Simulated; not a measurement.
# How many bands does the GW gap of HfSiO4 (Hafnon) need?, part 2 of 2

Wanted: a G0W0 gap for HfSiO4 (Hafnon) that is converged in bands and cutoff, or an estimate of the limit.

G0W0 on PBE, plane waves, PAW; PAW set soft_1. Known limits of the many-body steps: not at the basis limit; no spin-orbit coupling; coarse k mesh.

So far. Step 4 (706 empty bands, screening to 180 eV): Against the run with 4×4×4 mesh, 328 empty bands, screening to 108 eV, PAW set soft_1 files, the gap moves by +0.08 eV.

### 5. Changing the k mesh: 2×2×2 mesh, 328 empty bands, screening to 108 eV, PAW set soft_1 files

Only the mesh changes. It samples the long-range screening, which converges on its own terms. Bands and cutoff differ from the step before, so it is read against an earlier run that matches them.

File input.yaml:

```yaml
crystal:
  lattice:
    - [-3.28625, 3.28625, 2.9816]
    - [3.28625, -3.28625, 2.9816]
    - [3.28625, 3.28625, -2.9816]
  atoms:
    - { symbol: Hf, position: [0.75, 0.25, 0.5] }
    - { symbol: Hf, position: [0.0, 0.0, 0.0] }
    - { symbol: Si, position: [0.25, 0.75, 0.5] }
    - { symbol: Si, position: [0.5, 0.5, 0.0] }
    - { symbol: O, position: [0.1353, 0.3198, 0.8155] }
    - { symbol: O, position: [0.0698, 0.7543, 0.6845] }
    - { symbol: O, position: [0.5043, 0.3198, 0.1845] }
    - { symbol: O, position: [0.0698, 0.3853, 0.3155] }
    - { symbol: O, position: [0.6147, 0.9302, 0.6845] }
    - { symbol: O, position: [0.6802, 0.8647, 0.1845] }
    - { symbol: O, position: [0.2457, 0.9302, 0.3155] }
    - { symbol: O, position: [0.6802, 0.4957, 0.8155] }
kpoints:
  mp_grid: { grid: [2, 2, 2] }
hamiltonian:
  xc: pbe
  pseudopotentials: { kind: paw, paw: { folder: soft_1 } }
scf:
  occupations: { method: fixed }
gw:
  n_empty_bands: 328
  ecut_chi: 108
  qp_bands: [v4, c4]
  qp_kpoints: band_edges
  screening: { model: contour_deformation }
```

The run is started by

```
$ dft run input.yaml --threads 4 --pin off --max-ram 138240MiB --backend cuda --events-out ev --progress --plain --runs-dir out --devices 1 --max-vram 26GiB
```

Numbers of over 12 decimals in the logs are rounded to 6 here.

Log:

```text
GPUs: using 1 of 1 available (devices: 1).
[...]
GPU FFT provider: cuFFT
GPU libraries: cuBLAS 13.8.2, cuFFT 12.4.0, cuSOLVER 12.3.4
Crystal: 12 atoms, lattice volume = 128.798 Å³
Basis set: ecut = 420 eV, 2513 PW (Γ)
Bands: 66, of which v1, the nominal top of the filled ones, is band 54 counted from 1 (53 counted from 0)
Symmetry: 16 space group operations
[...]
k-points: 4 of 8
[...]
0    58     15.7415   -12.5503    -4.8638   -18.6888  0.8188    17.0313    17.0161  root
[...]
3    55     15.7485   -13.1249    -4.7253   -19.1597  0.8059    17.0759    17.0579  root
     3    56     15.7485   -13.1249    -4.7253   -19.1597  0.8059    17.0759    17.0579  root
     3    57     16.1386   -12.3192    -4.6897   -18.3144  0.8241    17.4587    17.4441  root
     3    58     16.1386   -12.3192    -4.6897   -18.3144  0.8241    17.4587    17.4441  root
[key lines of the parts left out:]
SCF converged after 10 iterations
Free energy (F): -37273.338207 eV
Fermi energy:    9.447981 eV
```

Wall time 10 s (1 × NVIDIA H100 80GB HBM3 (shared by 3 runs) with 4 threads of AMD EPYC 7R13 (Zen 3), shared host); peak memory 1.2 GiB.

Numbers from this step:

| Item | Value |
| --- | --- |
| bands summed | 382 |
| RPA ε∞ on this mesh (eigenvalues) | 3.759, 3.759, 3.977 |
| plane waves in the screening matrix | 345 |
| G0W0 gap on the mesh | 7.467 eV |
| k of the valence top | 0, 0, 0 |
| k of the conduction bottom | 0, 0, -0.5 |
| starting gap on the mesh | 5.466 eV |
| least direct G0W0 gap on the computed points | 7.961 eV |

Against the run with 4×4×4 mesh, 328 empty bands, screening to 108 eV, PAW set soft_1 files, the gap moves by −0.005 eV.

### 6. Changing the frequency model: 4×4×4 mesh, 328 empty bands, screening to 108 eV, plasmon pole, PAW set soft_1 files

A plasmon pole stands in for the full frequency dependence of the screening; this run shows what that costs in accuracy.

input.yaml: that of step 5 with these lines changed.

```diff
@@ -19,3 +19,3 @@
 kpoints:
-  mp_grid: { grid: [2, 2, 2] }
+  mp_grid: { grid: [4, 4, 4] }
 hamiltonian:
@@ -30,2 +30,2 @@
   qp_kpoints: band_edges
-  screening: { model: contour_deformation }
+  screening: { model: godby_needs }
```

Log:

```text
GPUs: using 1 of 1 available (devices: 1).
[...]
GPU FFT provider: cuFFT
GPU libraries: cuBLAS 13.8.2, cuFFT 12.4.0, cuSOLVER 12.3.4
Crystal: 12 atoms, lattice volume = 128.798 Å³
Basis set: ecut = 420 eV, 2513 PW (Γ)
Bands: 66, of which v1, the nominal top of the filled ones, is band 54 counted from 1 (53 counted from 0)
Symmetry: 16 space group operations
[...]
k-points: 13 of 64
[...]
0    58     15.7424   -12.6111    -4.7567   -18.6868  0.8445    17.0682    17.0613  root
[...]
11    55     15.3171   -11.9958    -4.5840   -17.8378  0.8417    16.5819    16.5751  root
    11    56     15.3171   -11.9958    -4.5840   -17.8378  0.8417    16.5819    16.5751  root
    11    57     16.1319   -12.3724    -4.8380   -18.5535  0.8440    17.4830    17.4750  root
    11    58     16.1319   -12.3724    -4.8380   -18.5535  0.8440    17.4830    17.4750  root
[key lines of the parts left out:]
SCF converged after 10 iterations
Free energy (F): -37273.374948 eV
Fermi energy:    9.442400 eV
```

Wall time 33 s (1 × NVIDIA H100 80GB HBM3 (shared by 3 runs) with 4 threads); peak memory 2.5 GiB; 82 s of CPU time.

Numbers from this step:

* bands summed: 382
* plasmon-pole fit frequency: 34.00 eV
* RPA ε∞ on this mesh (eigenvalues): 3.697, 3.697, 3.904
* plane waves in the screening matrix: 345
* G0W0 gap on the mesh: 7.498 eV
* k of the valence top: 0, 0, 0
* k of the conduction bottom: 0, 0, -0.5
* starting gap on the mesh: 5.472 eV
* least direct G0W0 gap on the computed points: 8.004 eV

Against the run with 4×4×4 mesh, 328 empty bands, screening to 108 eV, PAW set soft_1 files, the gap moves by +0.03 eV.

### 7. Changing the files: 4×4×4 mesh, 328 empty bands, screening to 108 eV, hard PAW files

Other atomic data (hard PAW) test the pseudisation: the cutoff goes from 420 to 930 eV, with the same valence electrons.

This step: G0W0 on PBE, plane waves, PAW.

input.yaml: that of step 6 with these lines changed.

```diff
@@ -22,3 +22,3 @@
   xc: pbe
-  pseudopotentials: { kind: paw, paw: { folder: soft_1 } }
+  pseudopotentials: { kind: paw, source: dft }
 scf:
@@ -30,2 +30,2 @@
   qp_kpoints: band_edges
-  screening: { model: godby_needs }
+  screening: { model: contour_deformation }
```

Log:

```text
GPUs: using 1 of 1 available (devices: 1).
[...]
GPU FFT provider: cuFFT
GPU libraries: cuBLAS 13.8.2, cuFFT 12.4.0, cuSOLVER 12.3.4
Crystal: 12 atoms, lattice volume = 128.798 Å³
Basis set: ecut = 930 eV, 8275 PW (Γ)
Bands: 66, of which v1, the nominal top of the filled ones, is band 54 counted from 1 (53 counted from 0)
Symmetry: 16 space group operations
[...]
k-points: 13 of 64
[...]
0    58     15.8422   -12.6105    -4.8179   -18.6846  0.8202    17.1127    17.0984  root
[...]
11    55     15.4141   -11.9763    -4.6573   -17.8242  0.8159    16.6179    16.6046  root
    11    56     15.4141   -11.9763    -4.6573   -17.8242  0.8159    16.6179    16.6046  root
    11    57     16.2328   -12.3525    -4.9080   -18.5363  0.8184    17.5240    17.5085  root
    11    58     16.2328   -12.3525    -4.9080   -18.5363  0.8184    17.5240    17.5085  root
[key lines of the parts left out:]
SCF converged after 10 iterations
Free energy (F): -37303.804698 eV
Fermi energy:    9.543186 eV
```

The job ended after 50 s (1 × NVIDIA H100 80GB HBM3 (shared by 3 runs) with 4 threads; peak memory 2.3 GiB; 73 s of CPU time).

This step gave:

| Quantity | Value |
| --- | --- |
| bands summed | 382 |
| RPA ε∞ on this mesh (eigenvalues) | 3.697, 3.697, 3.903 |
| plane waves in the screening matrix | 345 |
| G0W0 gap on the mesh | 7.468 eV |
| k of the valence top | 0, 0, 0 |
| k of the conduction bottom | 0, 0, -0.5 |
| starting gap on the mesh | 5.466 eV |
| least direct G0W0 gap on the computed points | 7.957 eV |

Against the run with 4×4×4 mesh, 328 empty bands, screening to 108 eV, PAW set soft_1 files, the gap moves by −0.004 eV.

### 8. Side by side

Times are wall times on 1 × NVIDIA H100 80GB HBM3 (shared by 3 runs) with 4 threads of AMD EPYC 7R13 (Zen 3), shared host, good to a factor of about two.

```tsv
mesh	files	frequency	bands summed	cutoff (eV)	start (eV)	G0W0 (eV)	time	host memory (GiB)
4×4×4	PAW set soft_1	contour deformation	170	54	5.472	7.614	14 s	1.2
4×4×4	PAW set soft_1	contour deformation	382	108	5.472	7.472	27 s	1.6
4×4×4	PAW set soft_1	contour deformation	760	180	5.472	7.555	50 s	2.7
2×2×2	PAW set soft_1	contour deformation	382	108	5.466	7.467	10 s	1.2
4×4×4	PAW set soft_1	plasmon pole	382	108	5.472	7.498	33 s	2.5
4×4×4	hard PAW	contour deformation	382	108	5.466	7.468	50 s	2.3
```

The parts of the quasiparticle energy at the two band edges (eV; QP = start + Σx + Σc − Vxc):

```tsv
run	edge	start	Σx	Σc	Vxc	Z	QP
170 bands	valence top	9.44	-26.62	5.02	-20.95	0.79	8.79
170 bands	conduction bottom	14.91	-10.98	-4.27	-16.75	0.83	16.41
382 bands	valence top	9.44	-26.62	4.78	-20.95	0.78	8.56
382 bands	conduction bottom	14.91	-10.98	-4.65	-16.75	0.82	16.03
760 bands	valence top	9.44	-26.62	4.54	-20.95	0.77	8.31
760 bands	conduction bottom	14.91	-10.98	-4.81	-16.75	0.82	15.87
```

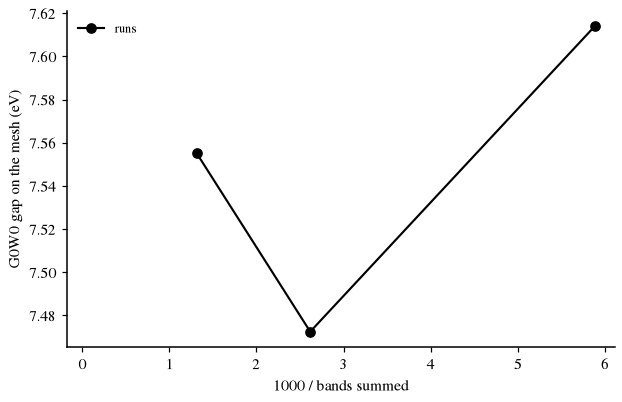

The gap against one over the number of bands.

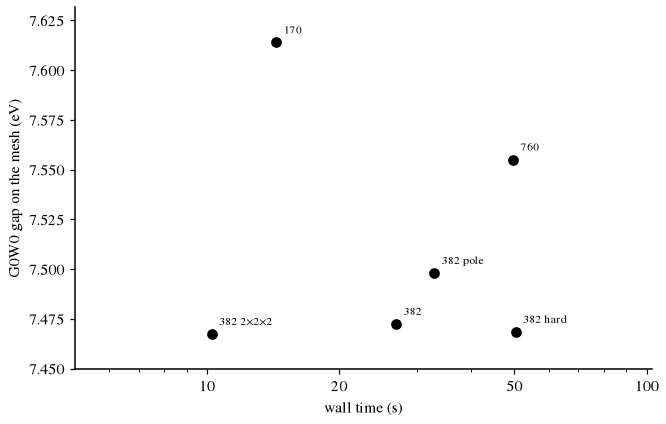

Result against wall time.

### 9. Outcome

| Property | Result |
| --- | --- |
| 170 bands, 54 eV | 7.614 eV |
| 382 bands, 108 eV | 7.472 eV |
| 760 bands, 180 eV | 7.555 eV |
| mesh and start | 4×4×4, PBE |

In words: From 170 to 760 bands the gap moves by −0.06 eV while the time grows 3.5-fold. Σc changes by −0.48 eV at the valence top and −0.54 eV at the conduction bottom, so the levels themselves move more than the gap between them. The gap turns back along the series, so no limit is drawn from it. On the 2×2×2 mesh in place of 4×4×4 the gap differs by −0.01 eV, of which −0.01 eV is already in the start. The plasmon-pole model gives +0.03 eV against contour deformation, 1 % of the correction, and saved no time in this program. Hard PAW files move the gap by −0.004 eV at equal bands and cutoff, −0.01 eV of it in the start. The many-body steps are scalar-relativistic: spin-orbit coupling is not in them.

[Paths, hosts, dates, memory and timing lines, banners, echoed tables and standing remarks are left out of the program output.]

[Logs are printed without paths, hosts, clocks, repeated set-up lines and the standing remarks that a program may print on its own settings, such as how far it seeks lower states.]

[Runs of the session that timed out or met a known fault of the program may be left out.]

[Cells called generated may have been cut or substituted from an entry of the Crystallography Open Database or the Materials Project.]

[Hosts, paths, dates, database ids (printed as entryN), source tags and the programs' standing remarks are cut or masked in the printed files.]
